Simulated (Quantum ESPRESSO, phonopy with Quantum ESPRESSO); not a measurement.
# GaAs (F-43m): a volume series of phonon spectra, part 5 of 6

Wanted: mode Grüneisen parameters of GaAs and a free-energy fit over volumes.

What experiment has found for this phase:
- volume expansion coefficient 16.2 1e-6/K, heat capacity C_P per formula unit 46.8 J/mol/K and bulk modulus 74.8 GPa near room temperature (given in “High-Throughput Prediction of Finite-Temperature Properties using the Quasi-Harmonic Approximation”, 2016, arXiv:1603.06924)

Quantum ESPRESSO 7.5; DFT LDA, scalar-relativistic, plane waves, GBRV ultrasoft pseudopotentials.

So far. Step 4 (Ground state at this cell): On a basis chosen for the relaxed cell the pressure is -0.039 GPa, small enough for phonons. Step 6 (A displaced supercell, k-mesh 4×4×4): At this level the gap is 0.44 eV on the k-mesh of the self-consistent run, which can miss the band edges.

### 7. Lattice dynamics at this volume, k-mesh 8×8×8, supercell k mesh 4×4×4

This step: DFT LDA, scalar-relativistic, plane waves, GBRV ultrasoft pseudopotentials (phonopy with Quantum ESPRESSO 4.10.0 / 7.5).

Elapsed: 9.8 min, on 4 threads of Arm Neoverse V2, shared host; 39 min of CPU time.

This step gave:

| Item | Value |
| --- | --- |
| point group | -43m |
| highest frequency | 269.9 cm⁻¹ |
| Debye temperature from the second moment | 372 K |
| lowest frequency on the path | 0 cm⁻¹ |
| zero-point energy | 0.06763 eV/cell |
| Γ frequencies | 0, 0, 0, 269.8, 269.8, 269.8 cm⁻¹ (negative: imaginary) |

Phonopy, no LO-TO term. Phonon branches along the path, in cm⁻¹:

| point | branch 1 | branch 2 | branch 3 | branch 4 | branch 5 | branch 6 |
| --- | --- | --- | --- | --- | --- | --- |
| Γ | 0 | 0 | 0 | 270 | 270 | 270 |
| X | 74 | 74 | 221 | 237 | 254 | 254 |
| U | 70 | 119 | 206 | 221 | 256 | 265 |
| jump to K | 70 | 119 | 206 | 221 | 256 | 265 |
| Γ | 0 | 0 | 0 | 270 | 270 | 270 |
| L | 59 | 59 | 206 | 237 | 262 | 262 |
| W | 94 | 114 | 210 | 210 | 258 | 264 |
| X | 74 | 74 | 221 | 237 | 254 | 254 |

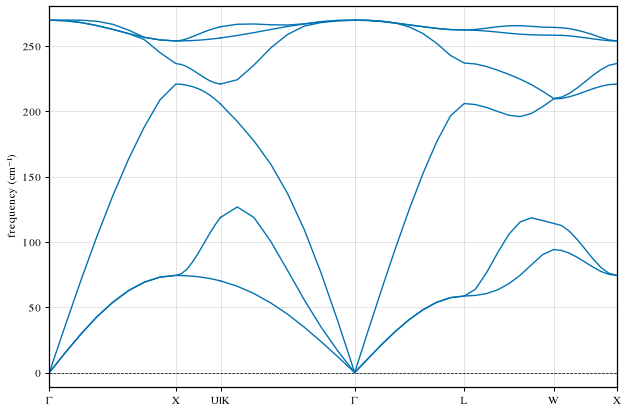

Phonon branches along the path.

Harmonic. Thermo, by row:

| T (K) | F_vib (meV/atom) | S (J/mol-atom/K) | C_V (J/mol-atom/K) |
| --- | --- | --- | --- |
| 0 | 33.82 | 0 | 0 |
| 50 | 33.07 | 4.251 | 6.963 |
| 100 | 29 | 11.52 | 14.52 |
| 150 | 21.22 | 18.35 | 18.96 |
| 200 | 10.16 | 24.15 | 21.21 |
| 250 | -3.65 | 29.02 | 22.43 |
| 300 | -19.8 | 33.18 | 23.15 |
| 350 | -37.95 | 36.79 | 23.6 |
| 400 | -57.85 | 39.96 | 23.9 |
| 450 | -79.3 | 42.79 | 24.11 |
| 500 | -102.1 | 45.34 | 24.27 |
| 550 | -126.2 | 47.65 | 24.38 |
| 600 | -151.5 | 49.78 | 24.47 |
| 650 | -177.8 | 51.74 | 24.54 |
| 700 | -205.1 | 53.56 | 24.59 |
| 750 | -233.3 | 55.26 | 24.64 |
| 800 | -262.4 | 56.85 | 24.67 |
| 850 | -292.2 | 58.35 | 24.7 |
| 900 | -322.8 | 59.76 | 24.73 |
| 950 | -354.1 | 61.1 | 24.75 |
| 1000 | -386.1 | 62.37 | 24.77 |

The modes has structure finer than the step of the table below, so its rows give means over 25 cm⁻¹, whole bins alone (the curve runs from -10 to 288 cm⁻¹). Peaks (cm⁻¹: height): As 68.7: 0.0201, 263.6: 0.105; Ga 70.6: 0.0226, 263.6: 0.106.

Phonopy on the run's constants, 17x17x17 mesh, Gaussian sigma 2.1 cm⁻¹. Modes against wavenumber; means over each step; values in 1/cm⁻¹/cell:

| wavenumber (cm⁻¹) | As | Ga |
| --- | --- | --- |
| 25 | 0.00191 | 0.00183 |
| 50 | 0.0109 | 0.0112 |
| 75 | 0.0155 | 0.0175 |
| 100 | 0.00806 | 0.00859 |
| 125 | 0.00506 | 0.00501 |
| 150 | 0.00274 | 0.00248 |
| 175 | 0.00559 | 0.00512 |
| 200 | 0.00950 | 0.00799 |
| 225 | 0.00852 | 0.00895 |
| 250 | 0.0281 | 0.0266 |
| 275 | 0.0241 | 0.0246 |

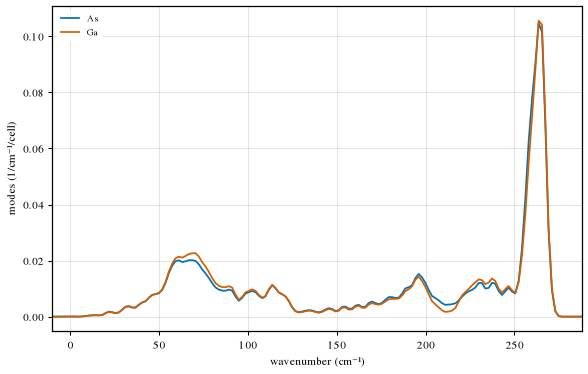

Modes against wavenumber.

No LO-TO term. The modes at Γ (shares of kinetic energy by element, %):

| mode | frequency (cm⁻¹) | symmetry | Ga % | As % |
| --- | --- | --- | --- | --- |
| 1 | 0.0 | T2 | 48 | 52 |
| 2 | 0.0 | T2 | 48 | 52 |
| 3 | 0.0 | T2 | 48 | 52 |
| 4 | 269.8 | T2 | 52 | 48 |
| 5 | 269.8 | T2 | 52 | 48 |
| 6 | 269.8 | T2 | 52 | 48 |

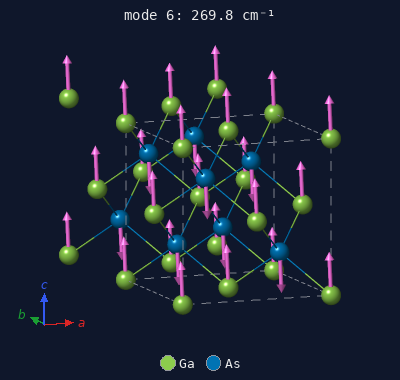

Displacement patterns of mode 6 at Γ; arrows are exaggerated. Bonds to atoms that aren't drawn are left out. 1×2×1 conventional cells are drawn. Some periodic images of atoms are drawn too.

No mode is imaginary beyond numerical noise along the path.

The time given is that of the 2 pw.x runs on displaced cells behind this step.

### 8. Self-consistent run, V/V0 1.015

A tight ground state at this cell gives the energy of this member; its pressure is the stress at this cutoff, which can carry an offset from the finite basis.

This step: DFT LDA, scalar-relativistic, plane waves, GBRV ultrasoft pseudopotentials (Quantum ESPRESSO 7.5).

System of this step: GaAs. The structure is cubic, space group F-43m (No. 216). The conventional cell has a = 5.640 Å, b = 5.640 Å, c = 5.640 Å, α = 90.00°, β = 90.00°, γ = 90.00°. Ga has 4 As at 2.44 Å nearest. Nearest to As lie 4 Ga at 2.44 Å. Farther neighbours are not listed.

The input, scf.in:

```
&CONTROL
  calculation = 'scf'
  prefix      = 'x'
  outdir      = './tmp'
  pseudo_dir  = './pseudo'
  tprnfor     = .true.
  tstress     = .true.
/
&SYSTEM
  ibrav       = 0
  nat         = 2
  ntyp        = 2
  ecutwfc     = 34.0
  ecutrho     = 204.0
  occupations = 'smearing'
  smearing    = 'gaussian'
  degauss     = 0.002
/
&ELECTRONS
  conv_thr         = 1.0d-12
  mixing_beta      = 0.7
  electron_maxstep = 100
/
ATOMIC_SPECIES
 Ga     69.7230  Ga.upf
 As     74.9216  As.upf
CELL_PARAMETERS angstrom
     0.000000000    2.820040704    2.820040704
     2.820040704    0.000000000    2.820040704
     2.820040704    2.820040704    0.000000000
ATOMIC_POSITIONS crystal
 Ga     0.000000000   0.000000000   0.000000000
 As     0.250000000   0.250000000   0.250000000
K_POINTS automatic
 12 12 12 0 0 0
```

Launch:

```sh
OMP_NUM_THREADS=1 mpirun -n 4 pw.x -nk 4 -in scf.in > scf.out
```

What it wrote:

```text
[banner, memory and clock lines left out]
Program PWSCF v.7.5

     Message from routine setup:
     using ibrav=0 with symmetry is DISCOURAGED, use correct ibrav instead

     G-vector sticks info

     bravais-lattice index     =            0
     lattice parameter (alat)  =       7.5365  a.u.
     unit-cell volume          =     302.6863 (a.u.)^3
     number of atoms/cell      =            2
     number of atomic types    =            2
[...]
Total force =     0.000000     Total SCF correction =     0.000000

     Computing stress (Cartesian axis) and pressure

          total   stress  (Ry/bohr**3)                   (kbar)     P=      -11.08
  -0.00007529  -0.00000000  -0.00000000          -11.08       -0.00       -0.00
  -0.00000000  -0.00007529  -0.00000000           -0.00      -11.08       -0.00
  -0.00000000  -0.00000000  -0.00007529           -0.00       -0.00      -11.08

     XML data file, charge density, pseudopotentials, collected wavefunctions
[key lines of the parts left out:]
!    total energy              =    -454.82342218 Ry
the Fermi energy is     7.2526 ev
convergence has been achieved in  17 iterations
```

It took 9.1 s on 4 MPI ranks; 36 s of CPU time.

At this level the gap is 0.34 eV on the k-mesh of the self-consistent run, which can miss the band edges.

### 9. A displaced supercell, k-mesh 4×4×4 (run 2)

One atom (for the harmonic constants) or a pair of atoms (for the cubic ones) is moved by a few hundredths of an ångström; the forces on all atoms give a column of force constants. The threshold is tight because the forces are small.

System of this step: GaAs. The structure is monoclinic, space group Cm (No. 8). Conventional cell: a = 13.815 Å, b = 7.976 Å, c = 7.976 Å, α = 90.00°, β = 125.26°, γ = 90.00°. Nearest to Ga lie 4 As at 2.43 to 2.46 Å. Ga has 4 As at 2.44 Å nearest. Nearest to Ga lie 4 As at 2.44 Å. Ga has 4 As at 2.44 Å nearest. Farther neighbours are not listed.

The input, disp-00001.in:

```
&CONTROL
  calculation = 'scf'
  prefix      = 'x'
  outdir      = './tmp'
  pseudo_dir  = './pseudo'
  tprnfor     = .true.
  disk_io     = 'none'
/
&SYSTEM
  ibrav       = 0
  nat         = 16
  ntyp        = 2
  ecutwfc     = 34.0
  ecutrho     = 204.0
  occupations = 'smearing'
  smearing    = 'gaussian'
  degauss     = 0.002
/
&ELECTRONS
  conv_thr         = 1.0d-11
  mixing_beta      = 0.7
  electron_maxstep = 100
/
ATOMIC_SPECIES
 Ga     69.7230  Ga.upf
 As     74.9216  As.upf
CELL_PARAMETERS angstrom
     0.000000000    5.640081408    5.640081408
     5.640081408    0.000000000    5.640081408
     5.640081408    5.640081408    0.000000000
ATOMIC_POSITIONS crystal
 Ga     0.002507435   0.000000000   0.000000000
 Ga     0.500000000   0.000000000   0.000000000
 Ga     0.000000000   0.500000000   0.000000000
 Ga     0.500000000   0.500000000   0.000000000
 Ga     0.000000000   0.000000000   0.500000000
 Ga     0.500000000   0.000000000   0.500000000
 Ga     0.000000000   0.500000000   0.500000000
 Ga     0.500000000   0.500000000   0.500000000
 As     0.125000000   0.125000000   0.125000000
 As     0.625000000   0.125000000   0.125000000
 As     0.125000000   0.625000000   0.125000000
 As     0.625000000   0.625000000   0.125000000
 As     0.125000000   0.125000000   0.625000000
 As     0.625000000   0.125000000   0.625000000
 As     0.125000000   0.625000000   0.625000000
 As     0.625000000   0.625000000   0.625000000
K_POINTS automatic
 4 4 4 0 0 0
```

Launch:

```sh
OMP_NUM_THREADS=1 mpirun -n 2 pw.x -nk 2 -in disp-00001.in > disp-00001.out
```

What it wrote:

```text
[banner, memory and clock lines left out]
Program PWSCF v.7.5

     Message from routine setup:
     using ibrav=0 with symmetry is DISCOURAGED, use correct ibrav instead

     G-vector sticks info

     bravais-lattice index     =            0
     lattice parameter (alat)  =      15.0730  a.u.
     unit-cell volume          =    2421.4902 (a.u.)^3
     number of atoms/cell      =           16
     number of atomic types    =            2
[...]
atom    2 type  1   force =     0.00000591    0.00064095    0.00064095
     atom    3 type  1   force =     0.00032437   -0.00054503    0.00031674
[...]
atom   15 type  2   force =    -0.00010507    0.00000419    0.00000419
     atom   16 type  2   force =     0.00010420    0.00000473    0.00000473

     Total force =     0.009455     Total SCF correction =     0.000001
     Message from routine punch:
     Nothing written, as per user request (disk_io='none')
[key lines of the parts left out:]
!    total energy              =   -3638.58401670 Ry
the Fermi energy is     7.2159 ev
convergence has been achieved in  17 iterations
```

Run time: 9.6 min. Hardware: 2 MPI ranks; 19 min of CPU time.

### 10. Phonons, k-mesh 8×8×8, supercell k mesh 4×4×4

This step: DFT LDA, scalar-relativistic, plane waves, GBRV ultrasoft pseudopotentials (phonopy with Quantum ESPRESSO 4.10.0 / 7.5).

The job ended after 9.7 min (4 threads).

No mode is imaginary beyond numerical noise along the path. The highest zone-centre mode (no LO–TO term) moved by -1.9 % for a volume change of +1.5 %.

The time given is that of the 2 pw.x runs on displaced cells behind this step.

### 11. Ground state at this cell, V/V0 0.985

A tight ground state at this cell gives the energy of this member; its pressure is the stress at this cutoff, which can carry an offset from the finite basis.

This step: DFT LDA, scalar-relativistic, plane waves, GBRV ultrasoft pseudopotentials (Quantum ESPRESSO 7.5).

System of this step: GaAs. Symmetry: F-43m, No. 216, cubic system. Conventional cell: a = 5.584 Å, b = 5.584 Å, c = 5.584 Å, α = 90.00°, β = 90.00°, γ = 90.00°. Ga has 4 As at 2.42 Å nearest. As has 4 Ga at 2.42 Å nearest. Farther neighbours are not listed.

scf.in: that of step 8 with these lines changed.

```diff
@@ -27,5 +27,5 @@
 CELL_PARAMETERS angstrom
-     0.000000000    2.820040704    2.820040704
-     2.820040704    0.000000000    2.820040704
-     2.820040704    2.820040704    0.000000000
+     0.000000000    2.791978736    2.791978736
+     2.791978736    0.000000000    2.791978736
+     2.791978736    2.791978736    0.000000000
 ATOMIC_POSITIONS crystal
```

Launch:

```sh
OMP_NUM_THREADS=1 mpirun -n 4 pw.x -nk 4 -in scf.in > scf.out
```

What it wrote:

```text
[banner, memory and clock lines left out]
Program PWSCF v.7.5

     Message from routine setup:
     using ibrav=0 with symmetry is DISCOURAGED, use correct ibrav instead

     G-vector sticks info

     bravais-lattice index     =            0
     lattice parameter (alat)  =       7.4615  a.u.
     unit-cell volume          =     293.7399 (a.u.)^3
     number of atoms/cell      =            2
     number of atomic types    =            2
[...]
Total force =     0.000000     Total SCF correction =     0.000000

     Computing stress (Cartesian axis) and pressure

          total   stress  (Ry/bohr**3)                   (kbar)     P=       11.23
   0.00007635   0.00000000  -0.00000000           11.23        0.00       -0.00
   0.00000000   0.00007635   0.00000000            0.00       11.23        0.00
  -0.00000000   0.00000000   0.00007635           -0.00        0.00       11.23

     XML data file, charge density, pseudopotentials, collected wavefunctions
[key lines of the parts left out:]
!    total energy              =    -454.82336904 Ry
the Fermi energy is     7.8596 ev
convergence has been achieved in  14 iterations
```

Wall time 8 s (4 MPI ranks); 32 s of CPU time.

The run ends at a pressure of 1.12 GPa.

### 12. A displaced supercell, k-mesh 4×4×4 (run 3)

One atom (for the harmonic constants) or a pair of atoms (for the cubic ones) is moved by a few hundredths of an ångström; the forces on all atoms give a column of force constants. The threshold is tight because the forces are small.

System of this step: GaAs. The structure is monoclinic, space group Cm (No. 8). Conventional cell: a = 13.678 Å, b = 7.897 Å, c = 7.897 Å, α = 90.00°, β = 125.26°, γ = 90.00°. Nearest to Ga lie 4 As at 2.40 to 2.43 Å. Nearest to Ga lie 4 As at 2.42 Å. Ga has 4 As at 2.42 Å nearest. Nearest to Ga lie 4 As at 2.42 Å. Farther neighbours are not listed.

disp-00001.in: that of step 9 with these lines changed.

```diff
@@ -27,7 +27,7 @@
 CELL_PARAMETERS angstrom
-     0.000000000    5.640081408    5.640081408
-     5.640081408    0.000000000    5.640081408
-     5.640081408    5.640081408    0.000000000
+     0.000000000    5.583957472    5.583957472
+     5.583957472    0.000000000    5.583957472
+     5.583957472    5.583957472    0.000000000
 ATOMIC_POSITIONS crystal
- Ga     0.002507435   0.000000000   0.000000000
+ Ga     0.002532637   0.000000000   0.000000000
  Ga     0.500000000   0.000000000   0.000000000
```

Launch:

```sh
OMP_NUM_THREADS=1 mpirun -n 2 pw.x -nk 2 -in disp-00001.in > disp-00001.out
```

What it wrote:

```text
[banner, memory and clock lines left out]
Program PWSCF v.7.5

     Message from routine setup:
     using ibrav=0 with symmetry is DISCOURAGED, use correct ibrav instead

     G-vector sticks info

     bravais-lattice index     =            0
     lattice parameter (alat)  =      14.9230  a.u.
     unit-cell volume          =    2349.9191 (a.u.)^3
     number of atoms/cell      =           16
     number of atomic types    =            2
[...]
atom    2 type  1   force =     0.00000712    0.00066166    0.00066166
     atom    3 type  1   force =     0.00033232   -0.00054461    0.00032913
[...]
atom   15 type  2   force =    -0.00010641    0.00000321    0.00000321
     atom   16 type  2   force =     0.00010543    0.00000395    0.00000395

     Total force =     0.010289     Total SCF correction =     0.000013
     Message from routine punch:
     Nothing written, as per user request (disk_io='none')
[key lines of the parts left out:]
!    total energy              =   -3638.58373810 Ry
the Fermi energy is     7.8465 ev
convergence has been achieved in  16 iterations
```

The job ended after 9.1 min (2 MPI ranks; 18 min of CPU time).

### 13. Lattice dynamics at this volume, k-mesh 8×8×8, supercell k mesh 4×4×4 (run 2)

This step: DFT LDA, scalar-relativistic, plane waves, GBRV ultrasoft pseudopotentials (phonopy with Quantum ESPRESSO 4.10.0 / 7.5).

The job ended after 9.5 min (4 threads; 37 min of CPU time).

No mode is imaginary beyond numerical noise along the path. The highest zone-centre mode (no LO–TO term) moved by +1.8 % for a volume change of -1.5 %.

The time given is that of the 2 pw.x runs on displaced cells behind this step.

### 14. Self-consistent run, V/V0 1.03

A tight ground state at this cell gives the energy of this member; its pressure is the stress at this cutoff, which can carry an offset from the finite basis.

This step: DFT LDA, scalar-relativistic, plane waves, GBRV ultrasoft pseudopotentials (Quantum ESPRESSO 7.5).

System of this step: GaAs. Symmetry: F-43m, No. 216, cubic system. Conventional cell: a = 5.668 Å, b = 5.668 Å, c = 5.668 Å, α = 90.00°, β = 90.00°, γ = 90.00°. Ga has 4 As at 2.45 Å nearest. Nearest to As lie 4 Ga at 2.45 Å. Farther neighbours are not listed.

scf.in: that of step 11 with these lines changed.

```diff
@@ -27,5 +27,5 @@
 CELL_PARAMETERS angstrom
-     0.000000000    2.791978736    2.791978736
-     2.791978736    0.000000000    2.791978736
-     2.791978736    2.791978736    0.000000000
+     0.000000000    2.833864654    2.833864654
+     2.833864654    0.000000000    2.833864654
+     2.833864654    2.833864654    0.000000000
 ATOMIC_POSITIONS crystal
```

Launch:

```sh
OMP_NUM_THREADS=1 mpirun -n 4 pw.x -nk 4 -in scf.in > scf.out
```

What it wrote:

```text
[banner, memory and clock lines left out]
Program PWSCF v.7.5

     Message from routine setup:
     using ibrav=0 with symmetry is DISCOURAGED, use correct ibrav instead

     G-vector sticks info

     bravais-lattice index     =            0
     lattice parameter (alat)  =       7.5734  a.u.
     unit-cell volume          =     307.1595 (a.u.)^3
     number of atoms/cell      =            2
     number of atomic types    =            2
[...]
Total force =     0.000000     Total SCF correction =     0.000000

     Computing stress (Cartesian axis) and pressure

          total   stress  (Ry/bohr**3)                   (kbar)     P=      -20.88
  -0.00014196   0.00000000   0.00000000          -20.88        0.00        0.00
   0.00000000  -0.00014196  -0.00000000            0.00      -20.88       -0.00
   0.00000000  -0.00000000  -0.00014196            0.00       -0.00      -20.88

     XML data file, charge density, pseudopotentials, collected wavefunctions
[key lines of the parts left out:]
!    total energy              =    -454.82297044 Ry
the Fermi energy is     6.9870 ev
convergence has been achieved in  16 iterations
```

Elapsed: 9 s, on 4 MPI ranks.

The run ends at a pressure of -2.09 GPa.

### 15. Forces on a displaced cell, k-mesh 6×6×6

One atom (for the harmonic constants) or a pair of atoms (for the cubic ones) is moved by a few hundredths of an ångström; the forces on all atoms give a column of force constants. The threshold is tight because the forces are small.

System of this step: GaAs. Symmetry: Cm, No. 8, monoclinic system. Conventional cell: a = 13.883 Å, b = 8.015 Å, c = 8.015 Å, α = 90.00°, β = 125.26°, γ = 90.00°. Ga has 4 As at 2.44 to 2.47 Å nearest. Nearest to Ga lie 4 As at 2.45 Å. Nearest to Ga lie 4 As at 2.45 Å. Farther neighbours are not listed.

disp-00001.in: that of step 12 with these lines changed.

```diff
@@ -27,7 +27,7 @@
 CELL_PARAMETERS angstrom
-     0.000000000    5.583957472    5.583957472
-     5.583957472    0.000000000    5.583957472
-     5.583957472    5.583957472    0.000000000
+     0.000000000    5.667729308    5.667729308
+     5.667729308    0.000000000    5.667729308
+     5.667729308    5.667729308    0.000000000
 ATOMIC_POSITIONS crystal
- Ga     0.002532637   0.000000000   0.000000000
+ Ga     0.002495203   0.000000000   0.000000000
  Ga     0.500000000   0.000000000   0.000000000
@@ -48,2 +48,2 @@
 K_POINTS automatic
- 4 4 4 0 0 0
+ 6 6 6 0 0 0
```

Launch:

```sh
OMP_NUM_THREADS=1 mpirun -n 2 pw.x -nk 2 -in disp-00001.in > disp-00001.out
```

What it wrote:

```text
[banner, memory and clock lines left out]
Program PWSCF v.7.5

     Message from routine setup:
     using ibrav=0 with symmetry is DISCOURAGED, use correct ibrav instead

     G-vector sticks info

     bravais-lattice index     =            0
     lattice parameter (alat)  =      15.1469  a.u.
     unit-cell volume          =    2457.2758 (a.u.)^3
     number of atoms/cell      =           16
     number of atomic types    =            2
[...]
atom    2 type  1   force =     0.00000593    0.00062662    0.00062662
     atom    3 type  1   force =     0.00031754   -0.00054013    0.00030926
[...]
atom   15 type  2   force =    -0.00010547    0.00000558    0.00000558
     atom   16 type  2   force =     0.00010467    0.00000609    0.00000609

     Total force =     0.009059     Total SCF correction =     0.000003
     Message from routine punch:
     Nothing written, as per user request (disk_io='none')
[key lines of the parts left out:]
!    total energy              =   -3638.58362975 Ry
the Fermi energy is     6.9987 ev
convergence has been achieved in  17 iterations
```

Run time: 28 min. Hardware: 2 MPI ranks; 55 min of CPU time.

### 16. Phonons, k-mesh 12×12×12, supercell k mesh 6×6×6

This step: DFT LDA, scalar-relativistic, plane waves, GBRV ultrasoft pseudopotentials (phonopy with Quantum ESPRESSO 4.10.0 / 7.5).

Run time: 28 min. Hardware: 4 threads; 1.8 h of CPU time.

No mode is imaginary beyond numerical noise along the path. The highest zone-centre mode (no LO–TO term) moved by -3.7 % for a volume change of +3.0 %.

The time given is that of the 2 pw.x runs on displaced cells behind this step.

(Continued in part 6 of 6.)

[Logs are printed without paths, hosts, clocks, repeated set-up lines and the standing remarks that a program may print on its own settings, such as how far it seeks lower states.]

[Hosts, paths, dates, database ids (printed as entryN), source tags and the programs' standing remarks are cut or masked in the printed files.]

[A step with changed settings may run another functional than the one named; its input shows which.]

[Of the runs on displaced cells, only some may be shown.]
